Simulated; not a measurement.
# AlSiH3 (triplet): PBE, r2SCAN, PBE0, B3LYP, r2SCANh, wB97M-V over a scan of the distance Al1–H4 along a hydrogen transfer, cc-pVTZ

Aim: run AlSiH3 (triplet) with these functionals over a scan of the distance Al1–H4 along a hydrogen transfer, and hold them against the top wave-function level at the same points.

Program: an electronic-structure code, Gaussian basis. Level of theory: cc-pVTZ, all electrons in the functionals. These are calculated values, not measurements.

Plan: PBE, r2SCAN, PBE0, B3LYP, r2SCANh, wB97M-V, at 1.586 Å; 1.654 Å; 1.791 Å; 1.927 Å; 2.064 Å.

5 further runs of the same task are left out: 5 for a known fault of the program.

### Step 1. The geometry

The geometry derives from fragments relaxed apart (PBE0/def2-TZVP) and kept rigid, so it is no stationary point. A hydrogen atom is moved between rigid fragments.

5 atoms, charge 0, spin multiplicity 3.

Atoms are counted from 1 here; the program's logs count them from 0.

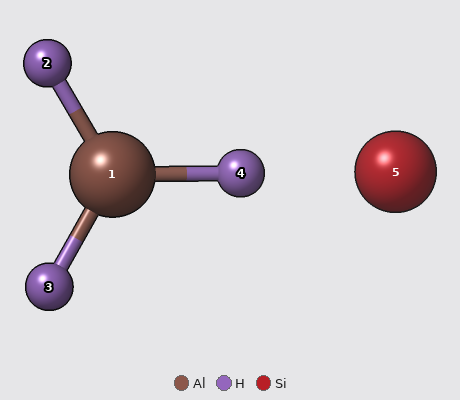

The structure; aluminium brown, hydrogen purple, silicon red; atoms are numbered from 1 in the order of the file.

No dispersion term is added; wB97M-V holds VV10 nonlocal correlation. B3LYP takes the VWN-RPA correlation.

The geometry shown and the zero of energy belong to the point 1.586 Å. The yardstick, UCCSDT(Q), and other wave-function levels (R restricted, U unrestricted, valence and pair active spaces) come from earlier runs.

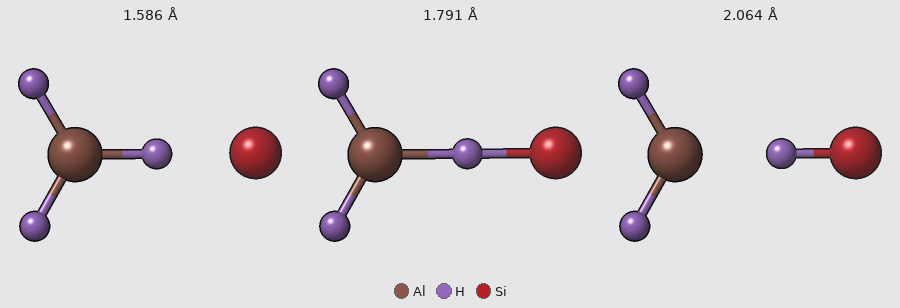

Three points of the scan; sticks are drawn by distance.

### Step 2. PBE, 1.586 Å

The input, in.yaml:

```yaml
crystal:
  periodic: [false, false, false]
  atoms:
    - {symbol: Al, position_ang: [-1.694098, 0.000000, 0.000000]}
    - {symbol: H, position_ang: [-2.487021, 1.373384, 0.000000]}
    - {symbol: H, position_ang: [-2.487021, -1.373384, 0.000000]}
    - {symbol: H, position_ang: [-0.108250, 0.000000, 0.000000]}
    - {symbol: Si, position_ang: [1.809902, 0.000000, 0.000000]}
basis:
  gaussian: {orbitals: cc-pVTZ}
magnetization: {spin_polarized: true, initial_magnetization: 2}
hamiltonian: {xc: {name: PBE}}
output: {orbitals: {seedname: orbitals}}
```

On the command line:

```console
$ dft run in.yaml --threads 2 --pin off --events-out ev --progress --plain --max-ram 24576MiB --backend cuda --devices 0, --max-vram 18GiB
```

Log (excerpt; [...] marks lines left out):

```text
Functional definition: PBE
  name "PBE"
  cite "Perdew, Burke & Ernzerhof, Phys. Rev. Lett. 77, 3865 (1996) doi:10.1103/PhysRevLett.77.3865"
  parent pbe
[...]
728 factors; their error is unknown
[...]
mean field -14511.97731556 eV, -533.3053297755 hartree, gradient 8.2e-6 eV, S^2 2.005928; 8 other end points of the search recorded, 0 dependent functions left out
reference -14511.97735858 eV, -533.3053313563 hartree; 16, 14 occupied and 94, 96 virtual orbitals, 728 factors
Total energy: -14511.97735858 eV, -533.3053313563 hartree
```

It took 9 s on 1 × H100 (card shared with other runs) with 2 threads of AMD EPYC 7R13, shared host; peak host memory 0.77 GiB.

From the report: ⟨S²⟩ of the determinant 2.006 (pure triplet: 2.00).

### Step 3. PBE, 1.654 Å

The input, in.yaml:

```yaml
crystal:
  periodic: [false, false, false]
  atoms:
    - {symbol: Al, position_ang: [-1.695280, 0.000000, 0.000000]}
    - {symbol: H, position_ang: [-2.488204, 1.373384, 0.000000]}
    - {symbol: H, position_ang: [-2.488204, -1.373384, 0.000000]}
    - {symbol: H, position_ang: [-0.041280, 0.000000, 0.000000]}
    - {symbol: Si, position_ang: [1.808720, 0.000000, 0.000000]}
basis:
  gaussian: {orbitals: cc-pVTZ}
magnetization: {spin_polarized: true, initial_magnetization: 2}
hamiltonian: {xc: {name: PBE}}
output: {orbitals: {seedname: orbitals}}
```

Same command.

Log (excerpt; [...] marks lines left out):

```text
Functional definition: PBE
  name "PBE"
  cite "Perdew, Burke & Ernzerhof, Phys. Rev. Lett. 77, 3865 (1996) doi:10.1103/PhysRevLett.77.3865"
  parent pbe
[...]
728 factors; their error is unknown
[...]
mean field -14512.02718272 eV, -533.3071623598 hartree, gradient 5.6e-5 eV, S^2 2.006092; 8 other end points of the search recorded, 0 dependent functions left out
reference -14512.02722561 eV, -533.3071639358 hartree; 16, 14 occupied and 94, 96 virtual orbitals, 728 factors
Total energy: -14512.02722561 eV, -533.3071639358 hartree
```

Wall time 5 s (1 × H100 (card shared with other runs) with 2 threads of AMD EPYC 7R13, shared host); peak host memory 0.77 GiB.

From the report: ⟨S²⟩ of the determinant 2.006 (pure triplet: 2.00).

From 1.586 Å: -1.1 kcal/mol.

### Step 4. PBE, 1.791 Å

The input, in.yaml:

```yaml
crystal:
  periodic: [false, false, false]
  atoms:
    - {symbol: Al, position_ang: [-1.697657, 0.000000, 0.000000]}
    - {symbol: H, position_ang: [-2.490581, 1.373384, 0.000000]}
    - {symbol: H, position_ang: [-2.490581, -1.373384, 0.000000]}
    - {symbol: H, position_ang: [0.093343, 0.000000, 0.000000]}
    - {symbol: Si, position_ang: [1.806343, 0.000000, 0.000000]}
basis:
  gaussian: {orbitals: cc-pVTZ}
magnetization: {spin_polarized: true, initial_magnetization: 2}
hamiltonian: {xc: {name: PBE}}
output: {orbitals: {seedname: orbitals}}
```

The command is unchanged.

Log (excerpt; [...] marks lines left out):

```text
Functional definition: PBE
  name "PBE"
  cite "Perdew, Burke & Ernzerhof, Phys. Rev. Lett. 77, 3865 (1996) doi:10.1103/PhysRevLett.77.3865"
  parent pbe
[...]
728 factors; their error is unknown
[...]
mean field -14511.98295712 eV, -533.3055370986 hartree, gradient 3.0e-5 eV, S^2 2.006397; 10 other end points of the search recorded, 0 dependent functions left out
reference -14511.98299982 eV, -533.3055386681 hartree; 16, 14 occupied and 94, 96 virtual orbitals, 728 factors
Total energy: -14511.98299982 eV, -533.3055386681 hartree
```

Wall time 7.5 s (1 × H100 (card shared with other runs) with 2 threads of AMD EPYC 7R13, shared host); peak host memory 0.78 GiB.

From the report: ⟨S²⟩ of the determinant 2.006 (pure triplet: 2.00).

From 1.586 Å: -0.1 kcal/mol.

### Step 5. PBE, 1.927 Å

The input, in.yaml:

```yaml
crystal:
  periodic: [false, false, false]
  atoms:
    - {symbol: Al, position_ang: [-1.700017, 0.000000, 0.000000]}
    - {symbol: H, position_ang: [-2.492941, 1.373384, 0.000000]}
    - {symbol: H, position_ang: [-2.492941, -1.373384, 0.000000]}
    - {symbol: H, position_ang: [0.226983, 0.000000, 0.000000]}
    - {symbol: Si, position_ang: [1.803983, 0.000000, 0.000000]}
basis:
  gaussian: {orbitals: cc-pVTZ}
magnetization: {spin_polarized: true, initial_magnetization: 2}
hamiltonian: {xc: {name: PBE}}
output: {orbitals: {seedname: orbitals}}
```

Same command.

Log (excerpt; [...] marks lines left out):

```text
Functional definition: PBE
  name "PBE"
  cite "Perdew, Burke & Ernzerhof, Phys. Rev. Lett. 77, 3865 (1996) doi:10.1103/PhysRevLett.77.3865"
  parent pbe
[...]
728 factors; their error is unknown
[...]
mean field -14511.76593104 eV, -533.2975615375 hartree, gradient 1.5e-5 eV, S^2 2.006687; 12 other end points of the search recorded, 0 dependent functions left out
reference -14511.76597358 eV, -533.2975631007 hartree; 16, 14 occupied and 94, 96 virtual orbitals, 728 factors
Total energy: -14511.76597358 eV, -533.2975631007 hartree
```

Run time: 6 s. Hardware: 1 × H100 (card shared with other runs) with 2 threads of AMD EPYC 7R13, shared host; peak host memory 0.77 GiB.

From the report: ⟨S²⟩ of the determinant 2.007 (pure triplet: 2.00).

From 1.586 Å: +4.9 kcal/mol.

### Step 6. PBE, 2.064 Å

The input, in.yaml:

```yaml
crystal:
  periodic: [false, false, false]
  atoms:
    - {symbol: Al, position_ang: [-1.702394, 0.000000, 0.000000]}
    - {symbol: H, position_ang: [-2.495318, 1.373384, 0.000000]}
    - {symbol: H, position_ang: [-2.495318, -1.373384, 0.000000]}
    - {symbol: H, position_ang: [0.361606, 0.000000, 0.000000]}
    - {symbol: Si, position_ang: [1.801606, 0.000000, 0.000000]}
basis:
  gaussian: {orbitals: cc-pVTZ}
magnetization: {spin_polarized: true, initial_magnetization: 2}
hamiltonian: {xc: {name: PBE}}
output: {orbitals: {seedname: orbitals}}
```

Launched as before.

Log (excerpt; [...] marks lines left out):

```text
Functional definition: PBE
  name "PBE"
  cite "Perdew, Burke & Ernzerhof, Phys. Rev. Lett. 77, 3865 (1996) doi:10.1103/PhysRevLett.77.3865"
  parent pbe
[...]
728 factors; their error is unknown
[...]
mean field -14511.32221280 eV, -533.2812551928 hartree, gradient 5.4e-6 eV, S^2 2.007003; 11 other end points of the search recorded, 0 dependent functions left out
reference -14511.32225507 eV, -533.2812567464 hartree; 16, 14 occupied and 94, 96 virtual orbitals, 728 factors
Total energy: -14511.32225507 eV, -533.2812567464 hartree
```

Run time: 5.5 s. Hardware: 1 × H100 (card shared with other runs) with 2 threads of AMD EPYC 7R13, shared host; peak host memory 0.78 GiB.

From the report: ⟨S²⟩ of the determinant 2.007 (pure triplet: 2.00).

From 1.586 Å: +15.1 kcal/mol.

### Step 7. r2SCAN, 1.586 Å

The input, in.yaml:

```yaml
crystal:
  periodic: [false, false, false]
  atoms:
    - {symbol: Al, position_ang: [-1.694098, 0.000000, 0.000000]}
    - {symbol: H, position_ang: [-2.487021, 1.373384, 0.000000]}
    - {symbol: H, position_ang: [-2.487021, -1.373384, 0.000000]}
    - {symbol: H, position_ang: [-0.108250, 0.000000, 0.000000]}
    - {symbol: Si, position_ang: [1.809902, 0.000000, 0.000000]}
basis:
  gaussian: {orbitals: cc-pVTZ}
magnetization: {spin_polarized: true, initial_magnetization: 2}
hamiltonian: {xc: {name: r2SCAN}}
```

The command is unchanged.

Log (excerpt; [...] marks lines left out):

```text
Functional definition: r2SCAN
  name "r2SCAN"
  cite "Furness, Kaplan, Ning, Perdew & Sun, J. Phys. Chem. Lett. 11, 8208 (2020) doi:10.1021/acs.jpclett.0c02405"
  cite "Furness, Kaplan, Ning, Perdew & Sun, J. Phys. Chem. Lett. 11, 9248 (2020) doi:10.1021/acs.jpclett.0c03077"
  parent r2scan
[...]
728 factors; their error is unknown
[...]
mean field -14518.40219252 eV, -533.5414396485 hartree, gradient 5.7e-5 eV, S^2 2.014124; 9 other end points of the search recorded, 0 dependent functions left out
reference -14518.40220897 eV, -533.5414402533 hartree; 16, 14 occupied and 94, 96 virtual orbitals, 728 factors
Total energy: -14518.40220897 eV, -533.5414402533 hartree
```

Wall time 9 s (1 × H100 (card shared with other runs) with 2 threads of AMD EPYC 7R13, shared host); peak host memory 0.8 GiB.

From the report: ⟨S²⟩ of the determinant 2.014 (pure triplet: 2.00).

### Step 8. r2SCAN, 1.654 Å

The input, in.yaml:

```yaml
crystal:
  periodic: [false, false, false]
  atoms:
    - {symbol: Al, position_ang: [-1.695280, 0.000000, 0.000000]}
    - {symbol: H, position_ang: [-2.488204, 1.373384, 0.000000]}
    - {symbol: H, position_ang: [-2.488204, -1.373384, 0.000000]}
    - {symbol: H, position_ang: [-0.041280, 0.000000, 0.000000]}
    - {symbol: Si, position_ang: [1.808720, 0.000000, 0.000000]}
basis:
  gaussian: {orbitals: cc-pVTZ}
magnetization: {spin_polarized: true, initial_magnetization: 2}
hamiltonian: {xc: {name: r2SCAN}}
```

Same command.

Log (excerpt; [...] marks lines left out):

```text
Functional definition: r2SCAN
  name "r2SCAN"
  cite "Furness, Kaplan, Ning, Perdew & Sun, J. Phys. Chem. Lett. 11, 8208 (2020) doi:10.1021/acs.jpclett.0c02405"
  cite "Furness, Kaplan, Ning, Perdew & Sun, J. Phys. Chem. Lett. 11, 9248 (2020) doi:10.1021/acs.jpclett.0c03077"
  parent r2scan
[...]
728 factors; their error is unknown
[...]
mean field -14518.44208655 eV, -533.5429057271 hartree, gradient 6.7e-5 eV, S^2 2.014378; 9 other end points of the search recorded, 0 dependent functions left out
reference -14518.44210305 eV, -533.5429063335 hartree; 16, 14 occupied and 94, 96 virtual orbitals, 728 factors
Total energy: -14518.44210305 eV, -533.5429063335 hartree
```

It took 7 s on 1 × H100 (card shared with other runs) with 2 threads of AMD EPYC 7R13, shared host; peak host memory 0.81 GiB.

From the report: ⟨S²⟩ of the determinant 2.014 (pure triplet: 2.00).

From 1.586 Å: -0.9 kcal/mol.

### Step 9. r2SCAN, 1.791 Å

The input, in.yaml:

```yaml
crystal:
  periodic: [false, false, false]
  atoms:
    - {symbol: Al, position_ang: [-1.697657, 0.000000, 0.000000]}
    - {symbol: H, position_ang: [-2.490581, 1.373384, 0.000000]}
    - {symbol: H, position_ang: [-2.490581, -1.373384, 0.000000]}
    - {symbol: H, position_ang: [0.093343, 0.000000, 0.000000]}
    - {symbol: Si, position_ang: [1.806343, 0.000000, 0.000000]}
basis:
  gaussian: {orbitals: cc-pVTZ}
magnetization: {spin_polarized: true, initial_magnetization: 2}
hamiltonian: {xc: {name: r2SCAN}}
```

Same command.

Log (excerpt; [...] marks lines left out):

```text
Functional definition: r2SCAN
  name "r2SCAN"
  cite "Furness, Kaplan, Ning, Perdew & Sun, J. Phys. Chem. Lett. 11, 8208 (2020) doi:10.1021/acs.jpclett.0c02405"
  cite "Furness, Kaplan, Ning, Perdew & Sun, J. Phys. Chem. Lett. 11, 9248 (2020) doi:10.1021/acs.jpclett.0c03077"
  parent r2scan
[...]
728 factors; their error is unknown
[...]
mean field -14518.37788369 eV, -533.5405463156 hartree, gradient 3.2e-5 eV, S^2 2.014615; 11 other end points of the search recorded, 0 dependent functions left out
reference -14518.37790027 eV, -533.5405469248 hartree; 16, 14 occupied and 94, 96 virtual orbitals, 728 factors
Total energy: -14518.37790027 eV, -533.5405469248 hartree
```

Wall time 5.5 s (1 × H100 (card shared with other runs) with 2 threads of AMD EPYC 7R13, shared host); peak host memory 0.81 GiB.

From the report: ⟨S²⟩ of the determinant 2.015 (pure triplet: 2.00).

From 1.586 Å: +0.6 kcal/mol.

### Step 10. r2SCAN, 1.927 Å

The input, in.yaml:

```yaml
crystal:
  periodic: [false, false, false]
  atoms:
    - {symbol: Al, position_ang: [-1.700017, 0.000000, 0.000000]}
    - {symbol: H, position_ang: [-2.492941, 1.373384, 0.000000]}
    - {symbol: H, position_ang: [-2.492941, -1.373384, 0.000000]}
    - {symbol: H, position_ang: [0.226983, 0.000000, 0.000000]}
    - {symbol: Si, position_ang: [1.803983, 0.000000, 0.000000]}
basis:
  gaussian: {orbitals: cc-pVTZ}
magnetization: {spin_polarized: true, initial_magnetization: 2}
hamiltonian: {xc: {name: r2SCAN}}
output: {forces: true}
```

Same command.

Log:

```text
Functional definition: r2SCAN
  name "r2SCAN"
  cite "Furness, Kaplan, Ning, Perdew & Sun, J. Phys. Chem. Lett. 11, 8208 (2020) doi:10.1021/acs.jpclett.0c02405"
  cite "Furness, Kaplan, Ning, Perdew & Sun, J. Phys. Chem. Lett. 11, 9248 (2020) doi:10.1021/acs.jpclett.0c03077"
  parent r2scan
  parameter k0 = 0.174
  parameter k1 = 0.065
  parameter a1 = 4.9479
  exchange = r2scan_x(k0 = k0, k1 = k1, a1 = a1)
  correlation = r2scan_c
728 factors; their error is unknown
mean field evaluation 1: about -14517.0987 eV, gradient 1.1e1 eV
mean field evaluation 2: about -14515.9201 eV, gradient 1.4e1 eV
mean field evaluation 4: about -14518.1580 eV, gradient 1.1e0 eV
mean field evaluation 8: about -14518.1709 eV, gradient 5.2e-2 eV
mean field evaluation 16: about -14518.1433 eV, gradient 1.7e-4 eV
mean field evaluation 32: about -14516.9969 eV, gradient 1.6e-1 eV
mean field evaluation 64: about -14517.6102 eV, gradient 1.5e0 eV
mean field evaluation 96: about -14518.1433 eV, gradient 1.3e-5 eV
mean field -14518.14327024 eV, -533.5319244304 hartree, gradient 1.3e-5 eV, S^2 2.014659; 11 other end points of the search recorded, 0 dependent functions left out
the calculation of the forces begins
reference -14518.14328685 eV, -533.5319250408 hartree; 16, 14 occupied and 94, 96 virtual orbitals, 728 factors
Total energy: -14518.14328685 eV, -533.5319250408 hartree
Atom 0 at    -1.700017     0.000000     0.000000 Å, force     1.176771    -0.000000     0.000000 eV/Å
Atom 1 at    -2.492941     1.373384     0.000000 Å, force     0.359306     0.040776    -0.000000 eV/Å
Atom 2 at    -2.492941    -1.373384     0.000000 Å, force     0.359306    -0.040776    -0.000000 eV/Å
Atom 3 at     0.226983     0.000000     0.000000 Å, force    -2.412137    -0.000000     0.000000 eV/Å
Atom 4 at     1.803983     0.000000     0.000000 Å, force     0.516754    -0.000000    -0.000000 eV/Å
Dipole moment:    -0.640617    -0.000000    -0.000000 e Å
```

Run time: 6.5 s. Hardware: 1 × H100 (card shared with other runs) with 2 threads of AMD EPYC 7R13, shared host; peak host memory 0.81 GiB.

From the report: ⟨S²⟩ of the determinant 2.015 (pure triplet: 2.00).

From 1.586 Å: +6.0 kcal/mol.

### Step 11. r2SCAN, 2.064 Å

The input, in.yaml:

```yaml
crystal:
  periodic: [false, false, false]
  atoms:
    - {symbol: Al, position_ang: [-1.702394, 0.000000, 0.000000]}
    - {symbol: H, position_ang: [-2.495318, 1.373384, 0.000000]}
    - {symbol: H, position_ang: [-2.495318, -1.373384, 0.000000]}
    - {symbol: H, position_ang: [0.361606, 0.000000, 0.000000]}
    - {symbol: Si, position_ang: [1.801606, 0.000000, 0.000000]}
basis:
  gaussian: {orbitals: cc-pVTZ}
magnetization: {spin_polarized: true, initial_magnetization: 2}
hamiltonian: {xc: {name: r2SCAN}}
```

Launched as before.

Log (excerpt; [...] marks lines left out):

```text
Functional definition: r2SCAN
  name "r2SCAN"
  cite "Furness, Kaplan, Ning, Perdew & Sun, J. Phys. Chem. Lett. 11, 8208 (2020) doi:10.1021/acs.jpclett.0c02405"
  cite "Furness, Kaplan, Ning, Perdew & Sun, J. Phys. Chem. Lett. 11, 9248 (2020) doi:10.1021/acs.jpclett.0c03077"
  parent r2scan
[...]
728 factors; their error is unknown
[...]
mean field -14517.68686604 eV, -533.5151518853 hartree, gradient 5.7e-6 eV, S^2 2.014809; 12 other end points of the search recorded, 0 dependent functions left out
reference -14517.68688262 eV, -533.5151524948 hartree; 16, 14 occupied and 94, 96 virtual orbitals, 728 factors
Total energy: -14517.68688262 eV, -533.5151524948 hartree
```

It took 7.5 s on 1 × H100 (card shared with other runs) with 2 threads of AMD EPYC 7R13, shared host; peak host memory 0.81 GiB.

From the report: ⟨S²⟩ of the determinant 2.015 (pure triplet: 2.00).

From 1.586 Å: +16.5 kcal/mol.

### Step 12. PBE0, 1.586 Å

The input, in.yaml:

```yaml
crystal:
  periodic: [false, false, false]
  atoms:
    - {symbol: Al, position_ang: [-1.694098, 0.000000, 0.000000]}
    - {symbol: H, position_ang: [-2.487021, 1.373384, 0.000000]}
    - {symbol: H, position_ang: [-2.487021, -1.373384, 0.000000]}
    - {symbol: H, position_ang: [-0.108250, 0.000000, 0.000000]}
    - {symbol: Si, position_ang: [1.809902, 0.000000, 0.000000]}
basis:
  gaussian: {orbitals: cc-pVTZ}
magnetization: {spin_polarized: true, initial_magnetization: 2}
hamiltonian: {xc: {name: PBE0}}
output: {orbitals: {seedname: orbitals}}
```

Launched as before.

Log (excerpt; [...] marks lines left out):

```text
Functional definition: PBE0
  name "PBE0"
  cite "Adamo & Barone, J. Chem. Phys. 110, 6158 (1999) doi:10.1063/1.478522"
  cite "Perdew, Burke & Ernzerhof, Phys. Rev. Lett. 77, 3865 (1996) doi:10.1103/PhysRevLett.77.3865"
  parent pbe
[...]
749 factors; their error is unknown
[...]
mean field -14513.41086210 eV, -533.3580116389 hartree, gradient 2.3e-5 eV, S^2 2.008309; 1 other end points of the search recorded, 0 dependent functions left out
reference -14513.41089482 eV, -533.3580128415 hartree; 16, 14 occupied and 94, 96 virtual orbitals, 749 factors
Total energy: -14513.41089482 eV, -533.3580128415 hartree
```

Run time: 5.5 s. Hardware: 1 × H100 (card shared with other runs) with 2 threads of AMD EPYC 7R13, shared host; peak host memory 0.78 GiB.

From the report: ⟨S²⟩ of the determinant 2.008 (pure triplet: 2.00).

### Step 13. PBE0, 1.654 Å

The input, in.yaml:

```yaml
crystal:
  periodic: [false, false, false]
  atoms:
    - {symbol: Al, position_ang: [-1.695280, 0.000000, 0.000000]}
    - {symbol: H, position_ang: [-2.488204, 1.373384, 0.000000]}
    - {symbol: H, position_ang: [-2.488204, -1.373384, 0.000000]}
    - {symbol: H, position_ang: [-0.041280, 0.000000, 0.000000]}
    - {symbol: Si, position_ang: [1.808720, 0.000000, 0.000000]}
basis:
  gaussian: {orbitals: cc-pVTZ}
magnetization: {spin_polarized: true, initial_magnetization: 2}
hamiltonian: {xc: {name: PBE0}}
output: {orbitals: {seedname: orbitals}}
```

Same command.

Log (excerpt; [...] marks lines left out):

```text
Functional definition: PBE0
  name "PBE0"
  cite "Adamo & Barone, J. Chem. Phys. 110, 6158 (1999) doi:10.1063/1.478522"
  cite "Perdew, Burke & Ernzerhof, Phys. Rev. Lett. 77, 3865 (1996) doi:10.1103/PhysRevLett.77.3865"
  parent pbe
[...]
749 factors; their error is unknown
[...]
mean field -14513.44190659 eV, -533.3591525029 hartree, gradient 4.5e-5 eV, S^2 2.008548; 1 other end points of the search recorded, 0 dependent functions left out
reference -14513.44193930 eV, -533.3591537052 hartree; 16, 14 occupied and 94, 96 virtual orbitals, 749 factors
Total energy: -14513.44193930 eV, -533.3591537052 hartree
```

Run time: 5.5 s. Hardware: 1 × H100 (card shared with other runs) with 2 threads of AMD EPYC 7R13, shared host; peak host memory 0.79 GiB.

From the report: ⟨S²⟩ of the determinant 2.009 (pure triplet: 2.00).

From 1.586 Å: -0.7 kcal/mol.

### Step 14. PBE0, 1.791 Å

The input, in.yaml:

```yaml
crystal:
  periodic: [false, false, false]
  atoms:
    - {symbol: Al, position_ang: [-1.697657, 0.000000, 0.000000]}
    - {symbol: H, position_ang: [-2.490581, 1.373384, 0.000000]}
    - {symbol: H, position_ang: [-2.490581, -1.373384, 0.000000]}
    - {symbol: H, position_ang: [0.093343, 0.000000, 0.000000]}
    - {symbol: Si, position_ang: [1.806343, 0.000000, 0.000000]}
basis:
  gaussian: {orbitals: cc-pVTZ}
magnetization: {spin_polarized: true, initial_magnetization: 2}
hamiltonian: {xc: {name: PBE0}}
output: {orbitals: {seedname: orbitals}}
```

Launched as before.

Log (excerpt; [...] marks lines left out):

```text
Functional definition: PBE0
  name "PBE0"
  cite "Adamo & Barone, J. Chem. Phys. 110, 6158 (1999) doi:10.1063/1.478522"
  cite "Perdew, Burke & Ernzerhof, Phys. Rev. Lett. 77, 3865 (1996) doi:10.1103/PhysRevLett.77.3865"
  parent pbe
[...]
749 factors; their error is unknown
[...]
mean field -14513.35604548 eV, -533.3559971654 hartree, gradient 5.3e-5 eV, S^2 2.008939; 1 other end points of the search recorded, 0 dependent functions left out
reference -14513.35607805 eV, -533.3559983621 hartree; 16, 14 occupied and 94, 96 virtual orbitals, 749 factors
Total energy: -14513.35607805 eV, -533.3559983621 hartree
```

Wall time 1.9 s (1 × H100 (card shared with other runs) with 2 threads of AMD EPYC 7R13, shared host); peak host memory 0.79 GiB.

From the report: ⟨S²⟩ of the determinant 2.009 (pure triplet: 2.00).

From 1.586 Å: +1.3 kcal/mol.

(Part 1 of 3 ends here.)
